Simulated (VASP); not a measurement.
Run report: Ta, single-point calculation (part 1 of 2)

- system: Ta (slab, 12 atoms in the cell)
- method: Kohn-Sham DFT of a periodic cell, PBEsol, VASP PAW PBE potentials, recommended, no spin polarisation (VASP 6.6.1)

The structure derives from an entry of the Crystallography Open Database. It belongs to a series of runs on one base structure; here: grid = ENCUT=460 k=7x7x1 vacuum=4 LDIPOL=True ISMEAR=1 SIGMA=0.1 EDIFF=1e-07.

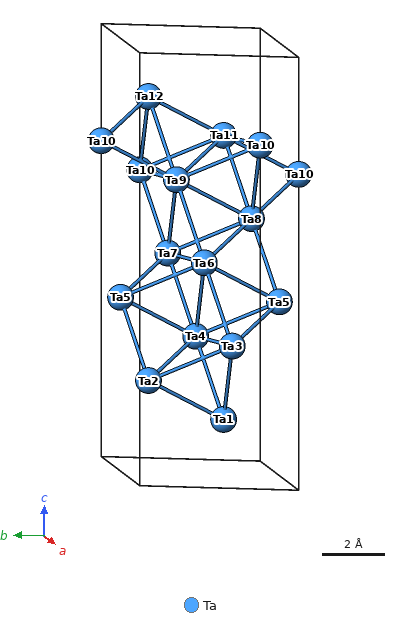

Fig. 1: The structure as given in the input (ball-and-stick view of the cell of the calculation, seen at an oblique angle; atoms are numbered from 1 in the order of the input).

INCAR
```
PREC = Accurate
ENCUT = 460
EDIFF = 1E-7
ISMEAR = 1
SIGMA = 0.1
LREAL = F
LASPH = T
NELM = 120
ALGO = Normal
ISIF = 2
LWAVE = F
LCHARG = F
LDIPOL = T
IDIPOL = 3
DIPOL = 0.5 0.5 0.500
GGA = PS
NBANDS = 86
LVHAR = T
LVACPOTAV = T
```

KPOINTS
```
regular mesh
0
Gamma
  7 7 1
```

POSCAR
```
Ta
1.0
    4.2200000000      0.0000000000      0.0000000000
   -2.1100000000      4.7181034325      0.0000000000
    0.0000000000      0.0000000000     14.3798275516
Ta
12
Direct
    0.7000000000      0.4000000000      0.1390837263
    0.4000000000      0.8000000000      0.2047048670
    0.1000000000      0.2000000000      0.2703260077
    0.8000000000      0.6000000000      0.3359471483
    0.5000000000      0.0000000000      0.4015682890
    0.2000000000      0.4000000000      0.4671894297
    0.9000000000      0.8000000000      0.5328105703
    0.6000000000      0.2000000000      0.5984317110
    0.3000000000      0.6000000000      0.6640528517
    0.0000000000      0.0000000000      0.7296739923
    0.7000000000      0.4000000000      0.7952951330
    0.4000000000      0.8000000000      0.8609162737
```

Hardware: 1 thread of Intel Xeon @ 2.50GHz (Skylake/Cascade Lake), 128 GiB of memory available, shared host.

Launched with:
```bash
cat potpaw_PBE.64/Ta_pv/POTCAR > POTCAR
mpirun -np 1 vasp_std > vasp.out
```

OSZICAR
```
N       E                     dE             d eps       ncg     rms          rms(c)
DAV:   1     0.129476581540E+04    0.12948E+04   -0.68346E+04  2880   0.140E+03
DAV:   2    -0.849954574369E+02   -0.13798E+04   -0.13363E+04  3056   0.441E+02
DAV:   3    -0.150313197359E+03   -0.65318E+02   -0.62001E+02  3538   0.849E+01
DAV:   4    -0.152805373694E+03   -0.24922E+01   -0.24205E+01  3448   0.140E+01
DAV:   5    -0.152908143568E+03   -0.10277E+00   -0.10235E+00  3768   0.240E+00    0.413E+01
DAV:   6    -0.177793357315E+03   -0.24885E+02   -0.14875E+02  4056   0.447E+01    0.302E+01
DAV:   7    -0.145383740786E+03    0.32410E+02   -0.19227E+02  4194   0.328E+01    0.218E+01
DAV:   8    -0.144790685119E+03    0.59306E+00   -0.81178E+01  3736   0.241E+01    0.108E+01
DAV:   9    -0.140493114052E+03    0.42976E+01   -0.16346E+01  3640   0.111E+01    0.436E+00
DAV:  10    -0.140485893441E+03    0.72206E-02   -0.17139E+00  3704   0.360E+00    0.303E+00
DAV:  11    -0.140440277242E+03    0.45616E-01   -0.14358E-01  3808   0.170E+00    0.227E+00
DAV:  12    -0.140376471009E+03    0.63806E-01   -0.12906E-01  3664   0.180E+00    0.120E+00
DAV:  13    -0.140355901349E+03    0.20570E-01   -0.11276E-01  3696   0.160E+00    0.538E-01
DAV:  14    -0.140354598163E+03    0.13032E-02   -0.15487E-02  3424   0.565E-01    0.194E-01
DAV:  15    -0.140354682046E+03   -0.83883E-04   -0.24161E-03  3840   0.225E-01    0.961E-02
DAV:  16    -0.140354647924E+03    0.34122E-04   -0.41656E-04  3680   0.116E-01    0.522E-02
DAV:  17    -0.140354618164E+03    0.29760E-04   -0.85002E-05  3592   0.450E-02    0.168E-02
DAV:  18    -0.140354618871E+03   -0.70739E-06   -0.18787E-05  3728   0.177E-02    0.103E-02
DAV:  19    -0.140354617872E+03    0.99904E-06   -0.34003E-06  3664   0.974E-03    0.551E-03
DAV:  20    -0.140354617489E+03    0.38337E-06   -0.98263E-07  3248   0.531E-03    0.141E-03
DAV:  21    -0.140354617560E+03   -0.70722E-07   -0.13155E-07  1992   0.173E-03
   1 F= -.14035462E+03 E0= -.14035767E+03  d E =0.915321E-02
```

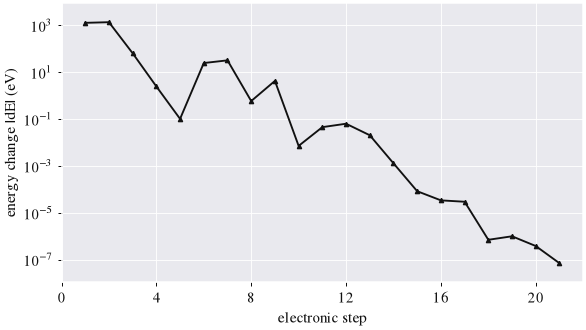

Fig. 2: Convergence of the self-consistent field: energy change |dE| against the electronic step. It takes 21 electronic steps. The density is held fixed in the first few steps, and dE rises again when its update begins.

Parts of OUTCAR
```
PREC = Accurate
   ENCUT = 460
   EDIFF = 1E-7
   ISMEAR = 1
   LREAL = F
   LASPH = T
   NELM = 120
   ISIF = 2
   GGA = PS

 Found     16 irreducible k-points:

 Following reciprocal coordinates:
            Coordinates               Weight
  0.000000  0.000000  0.000000      1.000000
  0.142857 -0.000000  0.000000      4.000000
  0.285714 -0.000000  0.000000      4.000000
  0.428571  0.000000  0.000000      4.000000
  0.000000  0.142857  0.000000      2.000000
  0.142857  0.142857  0.000000      4.000000
   k-points           NKPTS =     16   k-points in BZ     NKDIM =     16   number of bands    NBANDS=     86
   number of dos      NEDOS =    301   number of ions     NIONS =     12
   total plane-waves  NPLWV = 116640
   dimension x,y,z NGX =    30 NGY =   36 NGZ =  108
   dimension x,y,z NGXF=    60 NGYF=   72 NGZF=  216
   ions per type =              12
   NGX,Y,Z   is equivalent  to a cutoff of  11.82, 11.58, 12.49 a.u.
   NGXF,Y,Z  is equivalent  to a cutoff of  23.64, 23.16, 24.97 a.u.
 SYSTEM =  unknown system
   PREC   = accura    normal or accurate (medium, high low for compatibility)
   ISTART =      0    job   : 0-new  1-cont  2-samecut
   ICHARG =      2    charge: 1-file 2-atom 10-const
   ISPIN  =      1    spin polarized calculation?
   LNONCOLLINEAR =      F non collinear calculations
   LSORBIT =      F    spin-orbit coupling
   LASPH  =      T    aspherical Exc in radial PAW
   ENCUT  =  460.0 eV  33.81 Ry    5.81 a.u.   7.38  9.04 25.15*2*pi/ulx,y,z
   NELM   =    120;   NELMIN=  2; NELMDL= -5     # of ELM steps
   EDIFF  = 0.1E-06   stopping-criterion for ELM
   LREAL  =      F    real-space projection
   EDIFFG = 0.1E-05   stopping-criterion for IOM
   NSW    =      0    number of steps for IOM
   IBRION =     -1    ionic relax: 0-MD 1-quasi-New 2-CG
   NFREE  =      0    steps in history (QN), initial steepest desc. (CG)
   ISIF   =      2    stress and relaxation
   ISYM   =      2    0-nonsym 1-usesym 2-fastsym
   POTIM  = 0.5000    time-step for ionic-motion
   TEBEG  =    0.0;   TEEND  =   0.0 temperature during run
   PSTRESS=    0.0 pullay stress
   NELECT =     132.0000    total number of electrons
   NUPDOWN=      -1.0000    fix difference up-down
   EMIN   =  10.00;   EMAX   =-10.00  energy-range for DOS
   EFERMI =   0.00;   METHOD = LEGACY
   ISMEAR =     1;   SIGMA  =   0.10  broadening in eV -4-tet -1-fermi 0-gaus
   EFERMI_NEDOS =   21; number of points for ismear=-14 and -15
   IALGO  =     38    algorithm
   IMIX   =      4    mixing-type and parameters
     AMIX     =   0.40;   BMIX     =  1.00
     AMIX_MAG =   1.60;   BMIX_MAG =  1.00
  volume/ion in A,a.u.               =      23.86       161.01
  Fermi-wavevector in a.u.,A,eV,Ry     =   1.264702  2.389941 21.762134  1.599472
  Thomas-Fermi vector in A             =   2.397994
   LORBIT       =      0    0 simple, 1 ext, 2 COOP (PROOUT), +10 PAW based schemes
   GGA     = PS    functional components
   LHFCALC =     F    Hartree Fock is set to
   AEXX    =    0.0000 exact exchange contribution
   IVDW    =     0    specifies the selected vdW correction
   LEPSILON=     F    determine dielectric tensor
   LRPA    =     F    only Hartree local field effects (RPA)
 non-spin polarized calculation
 Methfessel and Paxton  Order N= 1 SIGMA  =   0.10
  energy-cutoff  :      460.00
  volume of cell :      286.31
 maximum number of plane-waves:      6440
 NGX is ok and might be reduce to    30
   NGX = 15   NGY = 19   NGZ = 51

 number of electron     132.0000015 magnetization

 dipolmoment           0.000000      0.000000     -0.000000 electrons x Angstroem

 Free energy of the ion-electron system (eV)
  ---------------------------------------------------
  ext. energy  EPLUGINS =         0.00000000
  ---------------------------------------------------
  free energy    TOTEN  =      -140.35461756 eV

  energy without entropy =     -140.36377077  energy(sigma->0) =     -140.35766863

 E-fermi :   3.5480     XC(G=0): -10.9485     alpha+bet :-10.0396

 val. band max:        3.5419833952   @ k =   0.0000   0.1429   0.0000
 cond. band min:       3.5560121298   @ k =   0.1429  -0.0000   0.0000
 fundamental gap:      0.0140287347
 Fermi energy:         3.5480417737

 k-point     1 :       0.0000    0.0000    0.0000
  band No.  band energies     occupation
      1     -31.2810      2.00000
      2     -31.2794      2.00000
      3     -31.1410      2.00000
      4     -31.1394      2.00000
      5     -31.1229      2.00000
      6     -31.1225      2.00000
      7     -31.0395      2.00000
      8     -30.9897      2.00000
      9     -30.9413      2.00000
     10     -30.8923      2.00000
     11     -30.8871      2.00000
     12     -30.8865      2.00000
     13     -30.8557      2.00000
     14     -30.8179      2.00000
     15     -30.8110      2.00000
     16     -30.7670      2.00000
     17     -30.7579      2.00000
     18     -30.7544      2.00000
     19     -30.6753      2.00000
     20     -30.6201      2.00000
     21     -30.6119      2.00000
     22     -30.5891      2.00000
     23     -30.5219      2.00000
     24     -30.5191      2.00000
     25     -30.5091      2.00000
     26     -30.4835      2.00000
     27     -30.4477      2.00000
     28     -30.4350      2.00000
     29     -30.4334      2.00000
     30     -30.3995      2.00000
     31     -30.3297      2.00000
     32     -30.3103      2.00000
     33     -30.2390      2.00000
     34     -30.2288      2.00000
     35     -30.1549      2.00000
     36     -30.1302      2.00000
     37      -4.2892      2.00000
     38      -3.2690      2.00000
     39      -1.9459      2.00000
     40      -0.6355      2.00000
     41      -0.3939      2.00000
     42       0.1223      2.00000
     43       0.3912      2.00000
     44       0.5054      2.00000
     45       0.7889      2.00000
     46       0.8888      2.00000
     47       1.0262      2.00000
     48       1.0730      2.00000
     49       1.2849      2.00000
     50       1.3504      2.00000
     51       1.5644      2.00000
     52       1.7131      2.00000
     53       1.7576      2.00000
     54       1.7816      2.00000
     55       2.0157      2.00000
     56       2.2450      2.00000
     57       2.2508      2.00000
     58       2.2935      2.00000
     59       2.3821      2.00000
     60       2.4172      2.00000
     61       2.7242      2.00000
     62       2.8016      2.00000
     63       2.9466      2.00000
     64       2.9871      2.00000
     65       3.0510      2.00000
     66       3.3976      2.05491
     67       3.6755     -0.07021
     68       3.7098     -0.04450
     69       3.7600     -0.01066
     70       4.1240     -0.00000
     71       4.1489     -0.00000
     72       4.2169     -0.00000
     73       4.4970     -0.00000
     74       4.6545     -0.00000
     75       4.7298     -0.00000
     76       4.7769     -0.00000
     77       5.4577     -0.00000
     78       5.5466     -0.00000

 k-point     2 :       0.1429   -0.0000    0.0000
  band No.  band energies     occupation
      1     -31.2789      2.00000
      2     -31.2787      2.00000
      3     -31.1649      2.00000
      4     -31.1642      2.00000
      5     -31.1267      2.00000
      6     -31.1258      2.00000
      7     -31.0289      2.00000
      8     -30.9989      2.00000
      9     -30.9927      2.00000
     10     -30.9606      2.00000
     11     -30.9202      2.00000
     12     -30.8853      2.00000
     13     -30.8266      2.00000
     14     -30.8028      2.00000
     15     -30.7998      2.00000
     16     -30.7792      2.00000
     17     -30.7591      2.00000
     18     -30.6863      2.00000
     19     -30.6378      2.00000
     20     -30.6140      2.00000
     21     -30.5766      2.00000
     22     -30.5692      2.00000
     23     -30.5645      2.00000
     24     -30.5103      2.00000
     25     -30.4888      2.00000
     26     -30.4565      2.00000
     27     -30.4444      2.00000
     28     -30.4296      2.00000
     29     -30.4003      2.00000
     30     -30.3768      2.00000
     31     -30.3511      2.00000
     32     -30.3405      2.00000
     33     -30.2571      2.00000
     34     -30.2127      2.00000
     35     -30.1890      2.00000
     36     -30.1456      2.00000
     37      -3.9761      2.00000
     38      -3.0013      2.00000
     39      -1.7603      2.00000
     40      -0.4225      2.00000
     41      -0.3711      2.00000
     42       0.2144      2.00000
     43       0.3929      2.00000
     44       0.5933      2.00000
     45       0.6708      2.00000
     46       0.7628      2.00000
     47       1.0004      2.00000
     48       1.0379      2.00000
     49       1.1794      2.00000
     50       1.3896      2.00000
     51       1.4592      2.00000
     52       1.5702      2.00000
     53       1.7250      2.00000
     54       1.7891      2.00000
     55       1.9422      2.00000
     56       2.1183      2.00000
     57       2.2924      2.00000
     58       2.3594      2.00000
     59       2.6018      2.00000
     60       2.6775      2.00000
     61       2.8298      2.00000
     62       2.9850      2.00000
     63       3.0207      2.00000
     64       3.1237      2.00000
     65       3.3089      2.00372
     66       3.4620      2.00771
     67       3.5560      0.86557
     68       3.7352     -0.02367
     69       3.8587     -0.00010
     70       4.0800     -0.00000
     71       4.2274     -0.00000
     72       4.3131     -0.00000
     73       4.4220     -0.00000
     74       4.4588     -0.00000
     75       4.6594     -0.00000
     76       4.8386     -0.00000
     77       4.9734     -0.00000
     78       5.2697     -0.00000

 k-point     3 :       0.2857   -0.0000    0.0000
  band No.  band energies     occupation
      1     -31.2884      2.00000
      2     -31.2850      2.00000
      3     -31.1989      2.00000
      4     -31.1950      2.00000
      5     -31.1413      2.00000
      6     -31.1401      2.00000
      7     -31.0571      2.00000
      8     -31.0255      2.00000
      9     -31.0038      2.00000
     10     -30.9786      2.00000
     11     -30.9391      2.00000
     12     -30.9020      2.00000
     13     -30.8713      2.00000
     14     -30.8213      2.00000
     15     -30.7715      2.00000
     16     -30.7420      2.00000
     17     -30.7404      2.00000
     18     -30.6632      2.00000
     19     -30.6452      2.00000
     20     -30.5878      2.00000
     21     -30.5670      2.00000
     22     -30.5332      2.00000
     23     -30.5060      2.00000
     24     -30.4843      2.00000
     25     -30.4789      2.00000
     26     -30.4380      2.00000
     27     -30.4219      2.00000
     28     -30.3923      2.00000
     29     -30.3888      2.00000
     30     -30.3555      2.00000
     31     -30.3509      2.00000
     32     -30.3394      2.00000
     33     -30.2980      2.00000
     34     -30.2424      2.00000
     35     -30.2184      2.00000
     36     -30.1744      2.00000
     37      -3.1019      2.00000
     38      -2.2635      2.00000
     39      -1.2750      2.00000
     40      -0.3365      2.00000
     41      -0.1882      2.00000
     42       0.1655      2.00000
     43       0.2745      2.00000
     44       0.2998      2.00000
     45       0.5040      2.00000
     46       0.8076      2.00000
     47       0.8640      2.00000
```

Run time: the PBEsol single point behind this (12 atoms in its input) took 13 min on one MPI rank of Intel Xeon Platinum 8259CL (Skylake/Cascade Lake). The machine was shared, so the time is rough.
